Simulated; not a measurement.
## TiAl3 (I4/mmm): energy less the reference against volume, fitted and tested on a withheld row

System: TiAl3 (I4/mmm), 3 Al and 1 Ti in the cell. From the study “Phonons of TiAl3 (I4/mmm) against volume”.

Method: DFT LDA, scalar-relativistic, plane waves, PAW; PAW set soft_1. Settings shared by all rows: cutoff 420 eV, 16×16×16 k-mesh. The runs are without spin polarisation, although the cell has an odd electron count. The PAW files were made for PBE; the program adapts parts of them to the functional of the run, but their partial waves stay those of PBE, an approximation that was not tested in this session. Only the zone centre was solved, so an instability at another wavevector cannot show here.

Each row is one cell with its response, relaxed at fixed volume as far as symmetry leaves anything free; energies are extrapolated to zero smearing, and E0 is that at rest; shape and atoms are relaxed in each cell where symmetry leaves them free; all runs use 16×16×16 k points and Methfessel-Paxton smearing of 0.2 eV.

The table, with one value held back:

```tsv
volume (Å³/atom)	energy less the reference (meV/atom)
13.626	65.88
13.929	40.65
14.232	22.07
14.534	9.47
14.837	2.29
14.989	0.56
15.14	0.00
15.443	2.13
15.746	?
16.048	17.97
```

Q: Choose a law, fit it, and give the withheld energy less the reference (volume = 15.746 Å³/atom).

**Law.** Energy against volume follows the Birch–Murnaghan form, which is a polynomial in the Eulerian strain: third order, a cubic in t = (V/14.989)^(−2/3) − 1. In symbols, E = c0 + c1 t + c2 t² + c3 t³, with energy less the reference in meV/atom.

**Fit.** Least squares on 9 rows gives c0 = 0.55984, c1 = 168.618, c2 = 12592.2 and c3 = 127.017.

```tsv
volume (Å³/atom)	t	computed	fit	computed − fit
13.626	0.065621	65.88	65.884	-0.004
13.929	0.050111	40.65	40.646	0.004
14.232	0.035153	22.07	22.053	0.017
14.534	0.020763	9.47	9.491	-0.021
14.837	0.0068182	2.29	2.295	-0.005
14.989	0	0.56	0.560	0.000
15.14	-0.0066602	0.00	-0.005	0.005
15.443	-0.019696	2.13	2.123	0.007
16.048	-0.044492	17.97	17.973	-0.003
```

The slope vanishes at t = -0.006696, so the minimum lies at V = 14.989 × (1 + t)^(−3/2) = 15.14 Å³/atom. There B = V d²E/dV² = (4/9)(1 + t)² (d²E/dt²) / V = 117 GPa.

**Prediction.** At volume = 15.746 Å³/atom, t = -0.032313, so the law predicts 8.255 meV/atom. The computed value is 8.25 meV/atom, within one unit of its last digit of the prediction. The row lies between fitted rows, so this is an interpolation. The miss is of the size of the rounding of the printed values.

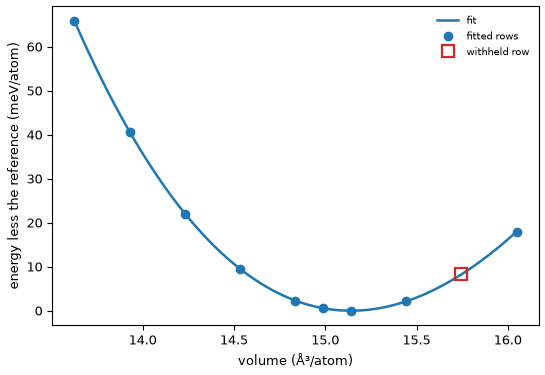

The rows, the fitted law and the withheld row.

Measured cost of this study's runs, whether or not they are used above (LDA, TiAl3, 4 atoms, k-mesh 16×16×16, cutoff 420 eV), all on 4 threads of Intel Xeon 6975P-C (Granite Rapids), shared host:

| run | runs | wall time |
| --- | --- | --- |
| cell relaxation | 11 | 8.6 to 13 s each |
| DFPT phonons | 10 | 50 to 61 s each |

[Logs are printed without paths, hosts, clocks, repeated set-up lines and the standing remarks that a program may print on its own settings, such as how far it seeks lower states.]

[Hosts, paths, dates, database ids (printed as entryN), source tags and the programs' standing remarks are cut or masked in the printed files.]
